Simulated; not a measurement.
## 7Li NMR of paramagnetic LiFePO4

Wanted: contact shifts and dipolar anisotropies of 7Li, 31P and 17O in paramagnetic LiFePO4 at 298 K.

Calculated with an electronic-structure code; DFT, PBEsol+U, plane-wave PAW, default files (PAW set soft_2), collinear spin, scalar-relativistic.

## 1. The structure

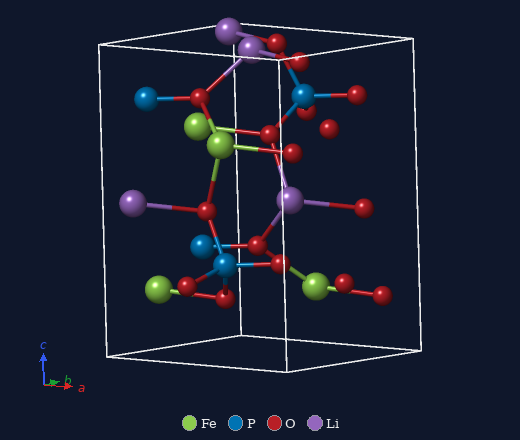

The starting structure, seen slightly off an axis (iron green, phosphorus blue, oxygen red, lithium purple). This picture shows the conventional cell, with its axes. Bonds to atoms that aren't drawn are left out.

The cell is a computed entry of the Materials Project; it need not be the form that is stable at ambient conditions. The atoms were relaxed beforehand at this level of theory at fixed cell, with all moments parallel.

## 2. The ferromagnetic state

With all Fe moments parallel, the spin density at each nucleus is that of the fully magnetised paramagnet. A Hubbard U holds the open shell closer to the ion than the plain functional does, which changes how much spin reaches the ligands.

Input file input.yaml:

```yaml
crystal:
  lattice:
    - [2.571368, -4.468232, 0.0]
    - [2.571368, 4.468232, 0.0]
    - [-0.651816, 0.0, 8.177387]
  atoms:
    - { symbol: Fe, position: [0.6153529866, 0.2950260908, 0.8056016962], spin: 4.0 }
    - { symbol: Fe, position: [0.2950260908, 0.6153529866, 0.3056016962], spin: 4.0 }
    - { symbol: P, position: [0.6643898831, 0.2773751462, 0.194537417] }
    - { symbol: P, position: [0.2773751462, 0.6643898831, 0.694537417] }
    - { symbol: O, position: [0.6134020894, 0.5314323379, 0.2566115754] }
    - { symbol: O, position: [0.8898267243, 0.2513783662, 0.315018532] }
    - { symbol: O, position: [0.8158078136, 0.364885161, 0.0296048006] }
    - { symbol: O, position: [0.3695092857, -0.0303870861, 0.1758030769] }
    - { symbol: O, position: [0.5314323379, 0.6134020894, 0.7566115754] }
    - { symbol: O, position: [0.2513783662, 0.8898267243, 0.815018532] }
    - { symbol: O, position: [0.364885161, 0.8158078136, 0.5296048006] }
    - { symbol: O, position: [-0.0303870861, 0.3695092857, 0.6758030769] }
    - { symbol: Li, position: [0.7999136014, 1.0575515998, 0.5142219018] }
    - { symbol: Li, position: [1.0575515998, 0.7999136014, 1.0142219018] }
magnetization:
  spin_polarized: true
kpoints:
  mp_grid: { grid: [6, 6, 3] }
scf:
  lower_state_search: "off"
  occupations: { method: fermi_dirac, width: 0.02 }
hamiltonian:
  xc: pbesol
  hubbard: [{ species: Fe, l: d, u_eff: 4 }]
output:
  efg:
    contact_densities: true
    quadrupole_moments_barn: { O: -0.02558, Li: -0.0401 }
  forces: false
  write_density: true
  write_potential: true
  elf: true
  volumetric_format: npy
```

Started as:

```bash
$ dft run input.yaml --threads 4 --pin off --max-ram 8192MiB --backend cpu --events-out ev --progress --plain --runs-dir out
```

Numbers of over 12 decimals in the logs are rounded to 6 here.

Output:

```text
[a pick of lines, long numbers rounded; other set-up, energy and force rows are left out]
Functional definition: PBEsol
Crystal: 14 atoms, lattice volume = 187.908 Å³
Basis set: ecut = 420 eV, 3691 PW (Γ)
Symmetry: 2 space group operations
Magnetic group: BNS 9.37 (UNI 44), of the structure as read, at distance tolerance 5.7e-5 Å
k-points: 34 of 108 (time reversal used)
Functional: x = pbesol(κ = 0.804, μ = 0.123457), c = pbesol(β = 0.046)
SCF iter   1: F=—  HF=-15290.034353 eV  |F-HF|=—  |Δ(HF+E_count)|=         —  Δρ=2.82e-1 (↑7.85e-2 ↓2.82e-1)  dr2=2.55e2  dr2_m=2.08e1  M=2.898 μB ∫|m|=3.107 μB  β_m=0.30  ethr=3.10e-3  ⟨swp⟩=7.2  Hψ=20253  notcnv=0  defer=95
preconditioner: auto → Kerker (q_TF=auto, 2.439 Å⁻¹)  [metal: Δε(μ)=0.018 eV  Ē_g=14.417 eV  σ=0.020 eV  W_gap=0.21  n_scr=36 (ndim 8)  ℏωp=23.6 eV  f_vac=0.106  D(μ)=11.22/eV (n_scr^D=108)]
SCF iter   2: F=—  HF=-15278.167781 eV  |F-HF|=—  |Δ(HF+E_count)|=    1.19e1  Δρ=7.05e-2 (↑6.45e-2 ↓7.05e-2)  dr2=2.17e1  dr2_m=4.31e-1  M=8.053 μB ∫|m|=8.154 μB  β_m=0.30  ethr=3.10e-3  ⟨swp⟩=4.6  Hψ=11082  notcnv=0  defer=643
preconditioner: auto → Resta (q_TF=auto, 2.439 Å⁻¹)  ε∞=3.7  [insulator: Δε(μ)=0.045 eV  Ē_g=14.037 eV  σ=0.020 eV  W_gap=0.50  n_scr=36 (ndim 8)  ℏωp=23.0 eV  f_vac=0.099  D(μ)=3.02/eV (n_scr^D=22)  ε∞_Penn≈3.7]
SCF iter   3: F=—  HF=-15274.229264 eV  |F-HF|=—  |Δ(HF+E_count)|=    3.94e0  Δρ=4.44e-2 (↑3.06e-2 ↓4.44e-2)  dr2=5.91e0  dr2_m=4.32e-1  M=8.000 μB ∫|m|=8.049 μB  β_m=0.30  ethr=3.10e-3  ⟨swp⟩=2.8  Hψ=9112  notcnv=0  defer=714
SCF iter   4: F=—  HF=-15274.004688 eV  |F-HF|=—  |Δ(HF+E_count)|=   2.25e-1  Δρ=2.22e-2 (↑1.57e-2 ↓2.22e-2)  dr2=9.15e-1  dr2_m=2.60e-1  M=8.000 μB ∫|m|=8.029 μB  β_m=0.30  ethr=3.10e-3  ⟨swp⟩=3.0  Hψ=9290  notcnv=0  defer=728
SCF iter   5: F=—  HF=-15274.346751 eV  |F-HF|=—  |Δ(HF+E_count)|=   3.42e-1  Δρ=1.53e-2 (↑8.36e-3 ↓1.53e-2)  dr2=3.24e-1  dr2_m=1.36e-1  M=8.000 μB ∫|m|=8.033 μB  β_m=0.53  ethr=9.53e-4  ⟨swp⟩=3.2  Hψ=7509  notcnv=0  defer=722
SCF iter   6: F=—  HF=-15274.896595 eV  |F-HF|=—  |Δ(HF+E_count)|=   5.50e-1  Δρ=5.11e-3 (↑4.79e-3 ↓5.11e-3)  dr2=9.41e-2  dr2_m=1.39e-2  M=8.000 μB ∫|m|=8.030 μB  β_m=0.56  ethr=3.38e-4  ⟨swp⟩=3.4  Hψ=7549  notcnv=0  defer=720
SCF iter   7: F=—  HF=-15274.938267 eV  |F-HF|=—  |Δ(HF+E_count)|=   4.17e-2  Δρ=1.06e-3 (↑1.06e-3 ↓1.03e-3)  dr2=1.01e-2  dr2_m=3.07e-4  M=8.000 μB ∫|m|=8.032 μB  β_m=0.67  ethr=9.80e-5  ⟨swp⟩=3.0  Hψ=8585  notcnv=0  defer=716
SCF iter   8: F=—  HF=-15274.948508 eV  |F-HF|=—  |Δ(HF+E_count)|=   1.02e-2  Δρ=7.03e-4 (↑5.15e-4 ↓7.03e-4)  dr2=3.90e-3  dr2_m=1.07e-4  M=8.000 μB ∫|m|=8.031 μB  β_m=0.82  ethr=1.06e-5  ⟨swp⟩=3.4  Hψ=6537  notcnv=0  defer=716
SCF iter   9: F=—  HF=-15274.954652 eV  |F-HF|=—  |Δ(HF+E_count)|=   6.14e-3  Δρ=5.17e-4 (↑2.75e-4 ↓5.17e-4)  dr2=6.84e-4  dr2_m=8.71e-5  M=8.000 μB ∫|m|=8.030 μB  β_m=0.91  ethr=4.06e-6  ⟨swp⟩=3.3  Hψ=6847  notcnv=0  defer=716
SCF iter  10: F=—  HF=-15274.956213 eV  |F-HF|=—  |Δ(HF+E_count)|=   1.56e-3  Δρ=5.00e-4 (↑2.56e-4 ↓5.00e-4)  dr2=4.61e-4  dr2_m=8.01e-5  M=8.000 μB ∫|m|=8.030 μB  β_m=0.95  ethr=7.12e-7  ⟨swp⟩=3.0  Hψ=7714  notcnv=0  defer=716
[...]
SCF iter  20: F=—  HF=-15274.968182 eV  |F-HF|=—  |Δ(HF+E_count)|=   8.93e-4  Δρ=2.08e-4 (↑3.24e-5 ↓2.08e-4)  dr2=2.97e-5  dr2_m=1.91e-5  M=8.000 μB ∫|m|=8.024 μB  β_m=0.41  ethr=5.42e-8  ⟨swp⟩=3.0  Hψ=9331  notcnv=0  defer=714
SCF iter  21: F=—  HF=-15274.968887 eV  |F-HF|=—  |Δ(HF+E_count)|=   7.05e-4  Δρ=2.96e-4 (↑3.04e-5 ↓2.96e-4)  dr2=4.72e-5  dr2_m=3.74e-5  M=8.000 μB ∫|m|=8.022 μB  β_m=0.86  ethr=3.10e-8  ⟨swp⟩=3.9  Hψ=10984  notcnv=0  defer=714
SCF iter  22: F=—  HF=-15274.969082 eV  |F-HF|=—  |Δ(HF+E_count)|=   1.96e-4  Δρ=2.75e-4 (↑7.83e-5 ↓2.75e-4)  dr2=5.76e-5  dr2_m=3.11e-5  M=8.000 μB ∫|m|=8.022 μB  β_m=0.82  ethr=3.10e-8  ⟨swp⟩=3.0  Hψ=9175  notcnv=0  defer=714
SCF iter  23: F=—  HF=-15274.969133 eV  |F-HF|=—  |Δ(HF+E_count)|=   5.10e-5  Δρ=1.10e-4 (↑4.56e-5 ↓1.10e-4)  dr2=1.61e-5  dr2_m=4.31e-6  M=8.000 μB ∫|m|=8.022 μB  β_m=0.75  ethr=3.10e-8  ⟨swp⟩=2.3  Hψ=7365  notcnv=0  defer=714
SCF iter  24: F=—  HF=-15274.969179 eV  |F-HF|=—  |Δ(HF+E_count)|=   4.55e-5  Δρ=2.22e-4 (↑1.51e-5 ↓2.22e-4)  dr2=2.38e-5  dr2_m=2.13e-5  M=8.000 μB ∫|m|=8.021 μB  β_m=0.87  ethr=1.67e-8  ⟨swp⟩=3.3  Hψ=10031  notcnv=0  defer=714  recentre
SCF iter  25: F=—  HF=-15274.969204 eV  |F-HF|=—  |Δ(HF+E_count)|=   2.53e-5  Δρ=1.35e-4 (↑1.17e-5 ↓1.35e-4)  dr2=9.37e-6  dr2_m=7.77e-6  M=8.000 μB ∫|m|=8.022 μB  β_m=0.87  ethr=1.67e-8  ⟨swp⟩=2.5  Hψ=7448  notcnv=0  defer=714
SCF iter  26: F=—  HF=-15274.969255 eV  |F-HF|=—  |Δ(HF+E_count)|=   5.07e-5  Δρ=7.64e-5 (↑1.18e-5 ↓7.64e-5)  dr2=3.39e-6  dr2_m=2.49e-6  M=8.000 μB ∫|m|=8.021 μB  β_m=0.85  ethr=9.76e-9  ⟨swp⟩=3.3  Hψ=9662  notcnv=0  defer=714
SCF iter  27: F=—  HF=-15274.969261 eV  |F-HF|=—  |Δ(HF+E_count)|=   6.61e-6  Δρ=4.81e-5 (↑1.06e-5 ↓4.81e-5)  dr2=1.48e-6  dr2_m=9.77e-7  M=8.000 μB ∫|m|=8.021 μB  β_m=0.91  ethr=3.53e-9  ⟨swp⟩=2.3  Hψ=7132  notcnv=0  defer=714
SCF iter  28: F=—  HF=-15274.969265 eV  |F-HF|=—  |Δ(HF+E_count)|=   3.77e-6  Δρ=1.69e-5 (↑3.73e-6 ↓1.69e-5)  dr2=1.95e-7  dr2_m=1.21e-7  M=8.000 μB ∫|m|=8.021 μB  β_m=0.96  ethr=1.54e-9  ⟨swp⟩=2.0  Hψ=7096  notcnv=0  defer=714
SCF iter  29: F=-15274.969266 eV  HF=-15274.969266 eV  |F-HF|=5.18e-8  |Δ(HF+E_count)|=   9.07e-7  Δρ=5.15e-6 (↑1.54e-6 ↓5.15e-6)  dr2=2.03e-8  dr2_m=1.04e-8  M=8.000 μB ∫|m|=8.021 μB  ethr=1.04e-10  ⟨swp⟩=15.2  Hψ=24471  notcnv=0
SCF 1 converged in 29 iterations: F = -15274.969266 eV  dr2 = 2.03e-8
SCF converged after 29 iterations
Magnetization: 8.0000 μB (52.0000 up, 44.0000 down)
Absolute magnetization: 8.0212 μB (∫|ρ↑−ρ↓|, with the PAW one-centre terms)
Per-site moments (μB) at R_I (Å): [(3.272468, 0.803546), (3.272468, 0.803546), (0.0067543, 0.632014515291), (0.0067543, 0.632015), (0.034193, 0.632014515291), (0.035267, 0.641892), (0.034500, 0.641923), (0.028557, 0.637763), (0.034193, 0.632015), (0.035267, 0.641892), (0.034500, 0.641923), (0.028557, 0.637763), (0.00059621, 0.764411), (0.00059621, 0.764411)]
Free energy (F): -15274.969266 eV
Fermi energy:    5.801418 eV
--- PAW observables at the nuclei: V_zz in 10²¹ V/m², potentials from the cell's mean, atoms counted from 1 ---
  atom   1  Fe V_zz =   +15.767613   η = 0.8999   by run symmetry: allowed
            electrostatic potential = -3199.037328 V   contact ρ = 100331.545286 e/Å³   contact ρ_s (e/Å³): all electrons -3.708755, valence +5.062514
  atom   2  Fe V_zz =   +15.767613   η = 0.8999   by run symmetry: allowed
            electrostatic potential = -3199.037328 V   contact ρ = 100331.545286 e/Å³   contact ρ_s (e/Å³): all electrons -3.708755, valence +5.062514
  atom   3  P  V_zz =    -0.851715   η = 0.4423   by run symmetry: allowed
            electrostatic potential = -1487.776309 V   contact ρ = 15949.913278 e/Å³   contact ρ_s (e/Å³): all electrons +0.360534, valence +0.354214
  atom   4  P  V_zz =    -0.851715   η = 0.4423   by run symmetry: allowed
            electrostatic potential = -1487.776309 V   contact ρ = 15949.913278 e/Å³   contact ρ_s (e/Å³): all electrons +0.360534, valence +0.354214
  atom   5  O  V_zz =    +9.341332   η = 0.2477   by run symmetry: allowed   C_q = -5.7778 MHz
            electrostatic potential = -618.858901 V   contact ρ = 2142.104309 e/Å³   contact ρ_s (e/Å³): all electrons +0.371013, valence +0.433636
  atom   6  O  V_zz =    +7.971316   η = 0.7451   by run symmetry: allowed   C_q = -4.9304 MHz
            electrostatic potential = -618.603082 V   contact ρ = 2142.227405 e/Å³   contact ρ_s (e/Å³): all electrons +0.286452, valence +0.355428
  atom   7  O  V_zz =    +8.721435   η = 0.4675   by run symmetry: allowed   C_q = -5.3944 MHz
            electrostatic potential = -618.641905 V   contact ρ = 2142.208790 e/Å³   contact ρ_s (e/Å³): all electrons +0.426628, valence +0.487388
  atom   8  O  V_zz =    +9.140832   η = 0.4003   by run symmetry: allowed   C_q = -5.6538 MHz
            electrostatic potential = -618.589433 V   contact ρ = 2141.821341 e/Å³   contact ρ_s (e/Å³): all electrons +0.330663, valence +0.382500
  atom   9  O  V_zz =    +9.341332   η = 0.2477   by run symmetry: allowed   C_q = -5.7778 MHz
            electrostatic potential = -618.858901 V   contact ρ = 2142.104309 e/Å³   contact ρ_s (e/Å³): all electrons +0.371013, valence +0.433636
  atom  10  O  V_zz =    +7.971316   η = 0.7451   by run symmetry: allowed   C_q = -4.9304 MHz
            electrostatic potential = -618.603082 V   contact ρ = 2142.227405 e/Å³   contact ρ_s (e/Å³): all electrons +0.286452, valence +0.355428
  atom  11  O  V_zz =    +8.721435   η = 0.4675   by run symmetry: allowed   C_q = -5.3944 MHz
            electrostatic potential = -618.641905 V   contact ρ = 2142.208790 e/Å³   contact ρ_s (e/Å³): all electrons +0.426628, valence +0.487388
  atom  12  O  V_zz =    +9.140832   η = 0.4003   by run symmetry: allowed   C_q = -5.6538 MHz
            electrostatic potential = -618.589433 V   contact ρ = 2141.821341 e/Å³   contact ρ_s (e/Å³): all electrons +0.330663, valence +0.382500
  atom  13  Li V_zz =    +0.213448   η = 0.0697   by run symmetry: allowed   C_q = -0.2070 MHz
            electrostatic potential = -166.822603 V   contact ρ = 93.018950 e/Å³   contact ρ_s (e/Å³): all electrons +0.001833, valence +0.001850
  atom  14  Li V_zz =    +0.213448   η = 0.0697   by run symmetry: allowed   C_q = -0.2070 MHz
            electrostatic potential = -166.822603 V   contact ρ = 93.018950 e/Å³   contact ρ_s (e/Å³): all electrons +0.001833, valence +0.001850
--- Band table (eV; the first three rows and the last of 68) ---
  k-point 0 ↑: bands = ["-83.9102", "-83.9102", "-51.0006", "-51.0006", "-50.0723", "-50.0723", "-49.2051", "-49.2051", "-39.2399", "-39.2399", "-17.1133", "-17.0048", "-14.6119", "-14.5958", "-14.5458", "-14.4845", "-14.3484", "-14.3418", "-4.7757", "-4.6760", "-2.8717", "-2.7825", "-2.5580", "-2.5211", "-2.3611", "-1.9665", "-1.0883", "-1.0162", "-0.8434", "-0.8374", "-0.7770", "-0.6275", "-0.2195", "-0.0642", "-0. [...]
  k-point 1 ↑: bands = ["-83.9102", "-83.9102", "-51.0006", "-51.0006", "-50.0723", "-50.0723", "-49.2051", "-49.2051", "-39.2399", "-39.2399", "-17.0873", "-17.0330", "-14.5961", "-14.5637", "-14.5634", "-14.5070", "-14.3491", "-14.3466", "-4.7556", "-4.7053", "-2.8546", "-2.8101", "-2.5361", "-2.5217", "-2.2623", "-2.0606", "-1.0521", "-1.0149", "-0.8775", "-0.8315", "-0.7589", "-0.6628", "-0.2853", "-0.1406", "0.1 [...]
  k-point 2 ↑: bands = ["-83.9102", "-83.9102", "-51.0006", "-51.0006", "-50.0723", "-50.0723", "-49.2051", "-49.2051", "-39.2399", "-39.2399", "-17.0908", "-16.9948", "-14.6271", "-14.5908", "-14.5680", "-14.4948", "-14.3572", "-14.3429", "-4.7570", "-4.6504", "-2.8324", "-2.7510", "-2.5815", "-2.5243", "-2.4137", "-2.1303", "-1.1944", "-1.0626", "-0.8913", "-0.7681", "-0.6288", "-0.4600", "-0.1974", "-0.0340", "0.0 [...]
  k-point 33 ↓: bands = ["-79.7674", "-79.7674", "-46.3832", "-46.3832", "-46.0517", "-46.0517", "-45.6944", "-45.6944", "-39.2390", "-39.2389", "-16.9359", "-16.8900", "-14.5411", "-14.4840", "-14.4834", "-14.4444", "-14.2640", "-14.2524", "-4.2928", "-4.2648", "-2.6584", "-2.5364", "-2.0664", "-1.9533", "-1.8236", "-1.7277", "-0.0196", "0.0995", "0.2010", "0.2195", "0.4613", "0.5493", "0.8357", "0.9258", "1.1185",  [...]
Occupation matrices written to <dir>
```

The job ended after 71 s (4 threads of Arm Neoverse V1, shared host; peak memory 1.1 GiB).

The cell holds 8.00 μB on 2 Fe, so S = 2.00. The contact field is B = (2μ₀/3) μB ρ_s, 7.769 T for 1 e/Å³, and A_iso = γB/(2πS) sums over all ions. The valence part leaves out the polarisation of the shells that the files keep in the core (H has none; for Li and Na most or all inner electrons count as valence):

| site | atom | atoms in cell | links to Fe | field (T) | valence part (T) | A_iso (MHz) |
| --- | --- | --- | --- | --- | --- | --- |
| Li | 13 | 2 | 3 Fe through links of 93° (1), 103° (1) and 117° (1) | 0.0142 | 0.0144 | 0.118 |
| P | 3 | 2 | 4 Fe through links of 109° (1), 124 to 128° (2) and 142° (1) | 2.80 | 2.75 | 24.2 |
| O(1) | 5 | 2 | bonded to 1 Fe at 1.95 Å | 2.88 | 3.37 | -8.32 |
| O(2) | 6 | 2 | bonded to 1 Fe at 1.99 Å | 2.23 | 2.76 | -6.43 |
| O(3) | 7 | 2 | bonded to 1 Fe at 2.00 Å | 3.31 | 3.79 | -9.57 |
| O(4) | 8 | 2 | bonded to 1 Fe at 2.02 Å | 2.57 | 2.97 | -7.42 |

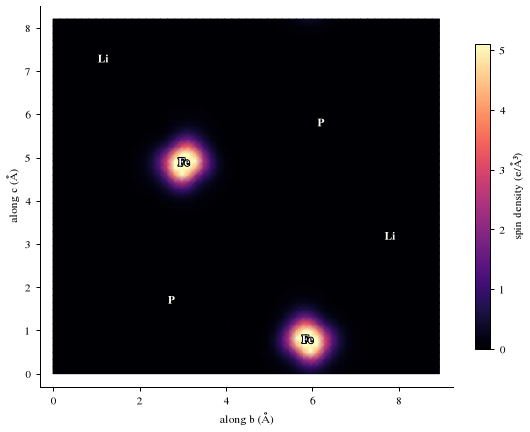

Spin density in the bc plane of the conventional cell at fractional x = 0.045, with atoms of Fe and P and Li within 0.2 Å of it. The map starts off the cell's origin, so that atoms lie inside it.

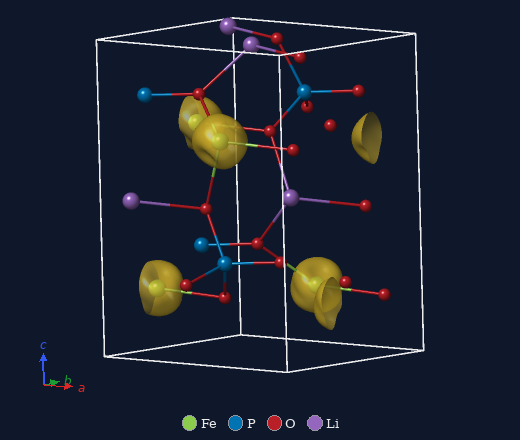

Surface of spin density = 0.61 e/Å³, which holds about 70 % of the integral of its size. Bonds to atoms that aren't drawn are left out.

(Continued in part 2 of 2.)

[Logs are printed without paths, hosts, clocks, repeated set-up lines and the standing remarks that a program may print on its own settings, such as how far it seeks lower states.]

[Hosts, paths, dates, database ids (printed as entryN), source tags and the programs' standing remarks are cut or masked in the printed files.]
